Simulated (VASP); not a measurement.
# Zone-centre vibrations of WS₂

Tungstenite (WS₂), trigonal, space group R3m (No. 160), a = 3.128 Å and c = 18.157 Å. Zone-centre modes computed with LDA in VASP, at the computed lattice constants. Each line is drawn with a width of 6 cm⁻¹, chosen for the plot; the lines are those of transverse modes, and the longitudinal ones of polar modes lie higher.

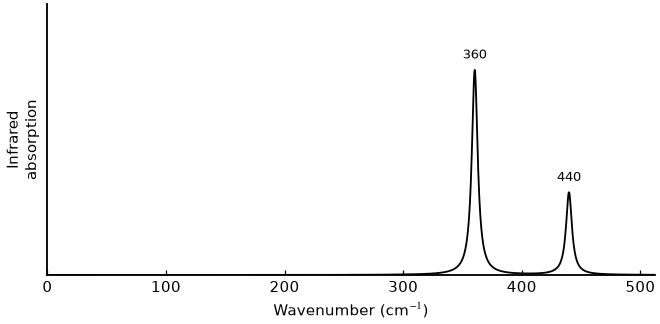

Of the 9 modes at the zone centre three are acoustic. The other 6 lie at four frequencies. In the infrared spectrum the mode at 360.4 cm⁻¹ stands out.

| frequency (cm⁻¹) | modes | infrared (strongest = 100) |
| --- | --- | --- |
| 303.1 | 2 | 0 |
| 360.4 | 2 | 100 |
| 427.8 | 1 | 0 |
| 439.8 | 1 | 40 |

The run (VASP, DFPT phonons and dielectric response, LDA, WS2, 3 atoms, k-mesh 12×12×12, cutoff 450 eV) took 34 min on 4 MPI ranks of Intel Xeon 6975P-C (Granite Rapids), shared host.
